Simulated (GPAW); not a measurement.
**EuGa4: which magnetic order is lowest**

Does EuGa4 prefer parallel or opposed moments, or none?

Main program and level: GPAW 26.7.0; PBE with U = 6 eV on Eu f; plane waves with GPAW's PAW setups, scalar-relativistic.

The experiments to compare with:

“Magnetic structure of divalent europium compound EuGa4 studied by single crystal time-of-flight neutron diffraction” (2016, arxiv:1607.02239) reports for EuGa4, BaAl4-type tetragonal, by single-crystal TOF neutron diffraction refinement (Ga self-flux grown single crystal, 4.5 K): moment (ordered moment per Eu, within the basal plane) 6.4 ± 0.2 μB [measured at 4.5 K, not extrapolated to zero; Eu2+ form factor assumed, two-domain model …].

This is a report of a sequence of runs, with most program output left out.

The database entry behind the starting cell differs from later determinations by our own check (about 0.5 % long), so it need not match the best structure at ambient conditions.

### 1. The starting structure

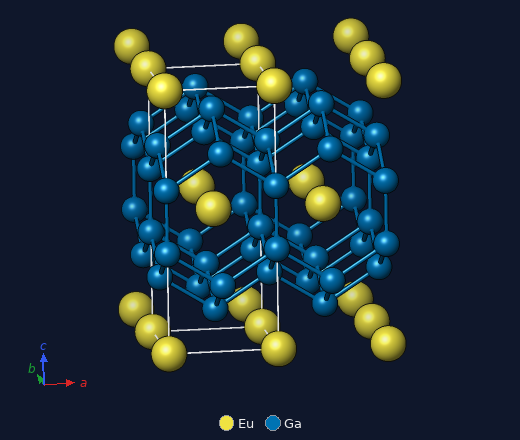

The cell as given, slightly off an axis (europium yellow, gallium blue). 2×2×1 cells are drawn. This picture shows the conventional cell, with its axes. Some periodic images of atoms are drawn too.

### 2. Run 1 (ferro +)

Parallel moments need no larger cell; this start tests for a ferromagnetic state only. A Hubbard U of customary size acts on the open shell; it was not fitted to this crystal.

File order1.py:

```python
import json
import numpy as np
from ase import Atoms
from ase.parallel import paropen, parprint
from gpaw import GPAW

atoms = Atoms(['Eu', 'Ga', 'Ga', 'Ga', 'Ga'],
    cell=[[-2.21, 2.21, 5.36],
         [2.21, -2.21, 5.36],
         [2.21, 2.21, -5.36]],
    scaled_positions=[[0.0, 0.0, 0.0],
         [0.75, 0.25, 0.5],
         [0.25, 0.75, 0.5],
         [0.38, 0.38, 0.0],
         [0.62, 0.62, 0.0]],
    pbc=True,
    magmoms=[7.0, 0.0, 0.0, 0.0, 0.0])
atoms.calc = GPAW(mode={'name': 'pw', 'ecut': 700},
    xc='PBE',
    kpts={'size': (10, 10, 10), 'gamma': True},
    occupations={'name': 'fermi-dirac', 'width': 0.05},
    convergence={'density': 1e-05, 'energy': 1e-05},
    maxiter=200,
    setups={'Eu': ':f,6.0'},
    symmetry={'tolerance': 1e-4},
    txt='order1.txt')
e = atoms.get_potential_energy(force_consistent=True)
res = {'free_energy': e, 'energy_sigma0': atoms.get_potential_energy(), 'fermi_energy': atoms.calc.get_fermi_level()}
res['moments'] = atoms.get_magnetic_moments().tolist()
res['total'] = atoms.get_magnetic_moment()
parprint('site moments (muB):', np.round(res['moments'], 3))
parprint(f"total moment: {res['total']:.3f} muB")
parprint(f'free energy: {e:.6f} eV')
atoms.calc.write('order1.gpw')
with paropen('results.json', 'w') as f:
    json.dump(res, f)
```

On the command line:

```console
> OMP_NUM_THREADS=1 mpirun -n 4 gpaw python order1.py > order1.log
```

It took 3.2 min on 4 MPI ranks of Arm Neoverse V1, shared host; peak memory 1.8 GiB; 13 min of CPU time.

Spin moment in the augmentation sphere by atom:

| atom | spin moment in the augmentation sphere (μB) |
| --- | --- |
| Eu1 | 6.79 |
| Ga2 | -0.01 |
| Ga3 | -0.01 |
| Ga4 | -0.01 |
| Ga5 | -0.01 |

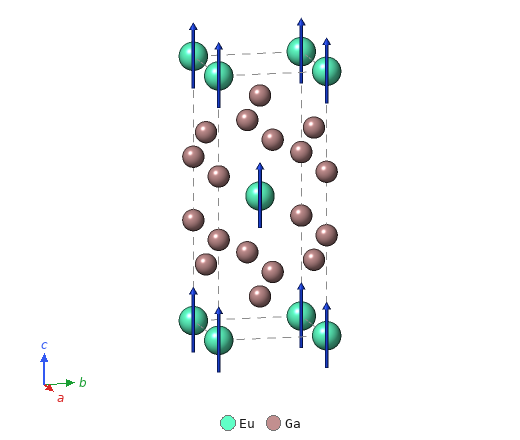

Spin moment in the augmentation sphere as arrows, the longest 6.79 μB. Up and down stand for the sign. Arrows give size and sign along the axis of quantisation, drawn up and down the page. Some periodic images of atoms are drawn too.

Read from the output:

```yaml
magnetization: 7.022 μB
final_state: ferromagnetic
```

After 12 cycles the largest moment stands at 6.79 μB.

### 3. Run 2 (antiferro q=(0,1/2,0) +-)

An opposed order shows whether the pairs that it reverses prefer unlike signs.

The cell is doubled to 10 atoms to hold this order. Its mesh is chosen so that both cells sample the same points.

File order2.py:

```python
import json
import numpy as np
from ase import Atoms
from ase.parallel import paropen, parprint
from gpaw import GPAW

atoms = Atoms(['Eu', 'Eu', 'Ga', 'Ga', 'Ga', 'Ga', 'Ga', 'Ga', 'Ga', 'Ga'],
    cell=[[-2.21, 2.21, 5.36],
         [4.42, -4.42, 10.72],
         [2.21, 2.21, -5.36]],
    scaled_positions=[[0.0, 0.0, 0.0],
         [0.0, 0.5, 0.0],
         [0.75, 0.125, 0.5],
         [0.75, 0.625, 0.5],
         [0.25, 0.375, 0.5],
         [0.25, 0.875, 0.5],
         [0.38, 0.19, 0.0],
         [0.38, 0.69, 0.0],
         [0.62, 0.31, 0.0],
         [0.62, 0.81, 0.0]],
    pbc=True,
    magmoms=[7.0, -7.0, 0.0, 0.0, 0.0, 0.0, 0.0, 0.0, 0.0, 0.0])
atoms.calc = GPAW(mode={'name': 'pw', 'ecut': 700},
    xc='PBE',
    kpts={'size': (10, 5, 10), 'gamma': True},
    occupations={'name': 'fermi-dirac', 'width': 0.05},
    convergence={'density': 1e-05, 'energy': 1e-05},
    maxiter=200,
    setups={'Eu': ':f,6.0'},
    symmetry={'tolerance': 1e-4},
    txt='order2.txt')
e = atoms.get_potential_energy(force_consistent=True)
res = {'free_energy': e, 'energy_sigma0': atoms.get_potential_energy(), 'fermi_energy': atoms.calc.get_fermi_level()}
res['moments'] = atoms.get_magnetic_moments().tolist()
res['total'] = atoms.get_magnetic_moment()
parprint('site moments (muB):', np.round(res['moments'], 3))
parprint(f"total moment: {res['total']:.3f} muB")
parprint(f'free energy: {e:.6f} eV')
atoms.calc.write('order2.gpw')
with paropen('results.json', 'w') as f:
    json.dump(res, f)
```

On the command line:

```console
> OMP_NUM_THREADS=1 mpirun -n 4 gpaw python order2.py > order2.log
```

It took 28 min on 4 MPI ranks; peak memory 5.6 GiB; 1.9 h of CPU time.

Spin moment in the augmentation sphere by atom:

| atom | spin moment in the augmentation sphere (μB) |
| --- | --- |
| Eu1 | 6.79 |
| Eu2 | -6.79 |
| Ga3 | 0.00 |
| Ga4 | 0.00 |
| Ga5 | 0.00 |
| Ga6 | 0.00 |
| Ga7 | 0.00 |
| Ga8 | 0.00 |
| Ga9 | 0.00 |
| Ga10 | 0.00 |

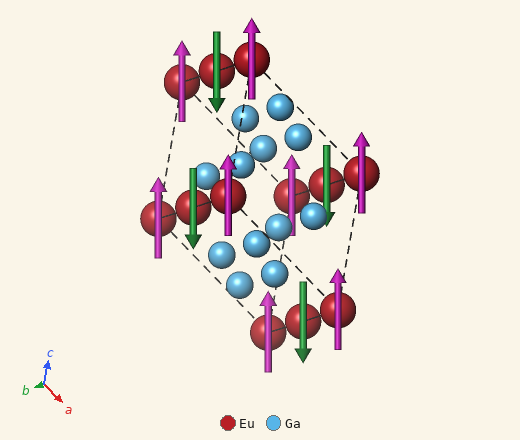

Spin moment in the augmentation sphere as arrows, the longest 6.79 μB. Up and down stand for the sign. Arrows give size and sign along the axis of quantisation, drawn up and down the page. The two directions have two colours. Some periodic images of atoms are drawn too.

Read from the output:

```
magnetization : 0 μB
final state   : antiferromagnetic
```

It lies 0.499 meV a seeded atom under the first start, and its largest moment is 6.79 μB against 6.79 μB.

### 4. Run 3 (antiferro q=(1/2,1/2,1/2) +-)

Reversing part of the moments tests the sign of the couplings between them.

This order needs a doubled cell of 10 atoms. Its mesh is chosen so that both cells sample the same points.

File order3.py:

```python
import json
import numpy as np
from ase import Atoms
from ase.parallel import paropen, parprint
from gpaw import GPAW

atoms = Atoms(['Eu', 'Eu', 'Ga', 'Ga', 'Ga', 'Ga', 'Ga', 'Ga', 'Ga', 'Ga'],
    cell=[[-4.42, 4.42, 10.72],
         [0.0, 0.0, 10.72],
         [0.0, 4.42, 0.0]],
    scaled_positions=[[0.0, 0.0, 0.0],
         [0.5, 0.0, 0.0],
         [0.0, 0.25, 0.5],
         [0.5, 0.25, 0.5],
         [0.5, 0.75, 0.5],
         [0.0, 0.75, 0.5],
         [0.0, 0.38, 0.0],
         [0.5, 0.38, 0.0],
         [0.0, 0.62, 0.0],
         [0.5, 0.62, 0.0]],
    pbc=True,
    magmoms=[7.0, -7.0, 0.0, 0.0, 0.0, 0.0, 0.0, 0.0, 0.0, 0.0])
atoms.calc = GPAW(mode={'name': 'pw', 'ecut': 700},
    xc='PBE',
    kpts={'size': (5, 10, 10), 'gamma': True},
    occupations={'name': 'fermi-dirac', 'width': 0.05},
    convergence={'density': 1e-05, 'energy': 1e-05},
    maxiter=200,
    setups={'Eu': ':f,6.0'},
    symmetry={'tolerance': 1e-4},
    txt='order3.txt')
e = atoms.get_potential_energy(force_consistent=True)
res = {'free_energy': e, 'energy_sigma0': atoms.get_potential_energy(), 'fermi_energy': atoms.calc.get_fermi_level()}
res['moments'] = atoms.get_magnetic_moments().tolist()
res['total'] = atoms.get_magnetic_moment()
parprint('site moments (muB):', np.round(res['moments'], 3))
parprint(f"total moment: {res['total']:.3f} muB")
parprint(f'free energy: {e:.6f} eV')
atoms.calc.write('order3.gpw')
with paropen('results.json', 'w') as f:
    json.dump(res, f)
```

On the command line:

```console
> OMP_NUM_THREADS=1 mpirun -n 4 gpaw python order3.py > order3.log
```

Wall time 52 min (4 MPI ranks); peak memory 8.1 GiB.

The program warns that the cell vectors are strongly skewed. A reduced cell would be the safer input.

The run was cut off at its time limit.

The skewed cell forces a large grid; a reduced cell would run far faster.

### 5. Order 4, typed as no spin polarisation

A run without seeds gives the energy of the state without moments.

File nospin.py:

```python
import json
import numpy as np
from ase import Atoms
from ase.parallel import paropen, parprint
from gpaw import GPAW

atoms = Atoms(['Eu', 'Ga', 'Ga', 'Ga', 'Ga'],
    cell=[[-2.21, 2.21, 5.36],
         [2.21, -2.21, 5.36],
         [2.21, 2.21, -5.36]],
    scaled_positions=[[0.0, 0.0, 0.0],
         [0.75, 0.25, 0.5],
         [0.25, 0.75, 0.5],
         [0.38, 0.38, 0.0],
         [0.62, 0.62, 0.0]],
    pbc=True)
atoms.calc = GPAW(mode={'name': 'pw', 'ecut': 700},
    xc='PBE',
    kpts={'size': (10, 10, 10), 'gamma': True},
    occupations={'name': 'fermi-dirac', 'width': 0.05},
    convergence={'density': 1e-05, 'energy': 1e-05},
    maxiter=200,
    setups={'Eu': ':f,6.0'},
    symmetry={'tolerance': 1e-4},
    txt='nospin.txt')
e = atoms.get_potential_energy(force_consistent=True)
res = {'free_energy': e, 'energy_sigma0': atoms.get_potential_energy(), 'fermi_energy': atoms.calc.get_fermi_level()}
parprint(f'free energy: {e:.6f} eV')
atoms.calc.write('nospin.gpw')
with paropen('results.json', 'w') as f:
    json.dump(res, f)
```

On the command line:

```console
> OMP_NUM_THREADS=1 mpirun -n 4 gpaw python nospin.py > nospin.log
```

Wall time 7 min (4 MPI ranks); peak memory 1.3 GiB.

This step gave:

- final state: non-magnetic (no spin polarisation)

It lies 12400 meV a seeded atom over the first start.

### 6. Ranking

These are free energies at a smearing of 0.05 eV, so its entropy term is in the differences. They are divided by the number of seeded atoms, so that cells of unlike size compare. Wavevectors q in the names are fractions of the reciprocal vectors of the first run's cell.

Orders:

| start | final state | typed order kept | energy over the lowest (meV a seeded atom) | largest site moment (μB) | net moment (μB a primitive cell) | mesh matched | CPU time (s) |
| --- | --- | --- | --- | --- | --- | --- | --- |
| ferro + | ferromagnetic | yes | 0.4992 | 6.791 | 7.022 | yes | 778.1 |
| antiferro q=(0,1/2,0) +- | antiferromagnetic | yes | 0 | 6.794 | 0 | yes | 6704 |
| no spin polarisation | non-magnetic | - | 12401 | 0 | 0 | yes | 1684 |

### 7. Summary of results

```
lowest state found                      : antiferromagnetic (typed antiferro q=(0,1/2,0) +-)
largest site moment                     : 6.79 μB
next state                              : ferromagnetic, 0.499 meV a seeded atom higher
run without spin seeds, over the lowest : 12401 meV a seeded atom
```

What this shows: The lowest state found is antiferromagnetic, reached from the start antiferro q=(0,1/2,0) +-, with moments up to 6.79 μB. The two lowest states lie so close that the mesh, the functional or spin–orbit coupling could swap them. 1 start gave no converged result and is missing from the ranking; where cut off, the energy had nearly settled, -2.2 meV a seeded atom from the lowest, so the ranking at the top is open. Under a U a spinless open shell is left with part-filled orbitals, which the U penalises, so its energy is no clean measure of what the moments gain. Only 4 starts are shown; other collinear patterns, canted and longer-period orders are not. Computed site moments are spin alone, inside the augmentation sphere; measured ones also hold the orbital part and what lies outside the sphere, and fluctuations can lower them. The f shell is half filled, so the spin-only picture is fair.

Computed beside measured:

| quantity | measured | PBE with U = 6 eV on Eu f |
| --- | --- | --- |
| moment (Eu) (μB) | 6.4 | 6.79 (+6.2 %) |

Measured values from arxiv:1607.02239 (2016).

**Verdict.** The moment is off by +6.2 %. No cell relaxation is part of this session.

[Logs and program files are shortened in this print: banners, set-up blocks, solver, clock and traceback lines can be left out without a mark of their own.]

[Logs are printed without paths, hosts, clocks, repeated set-up lines and the standing remarks that a program may print on its own settings, such as how far it seeks lower states.]

[Hosts, paths, dates, database ids (printed as entryN), source tags and the programs' standing remarks are cut or masked in the printed files.]

[Where a cell is said to come from a database of computed structures, the database is the Materials Project.]
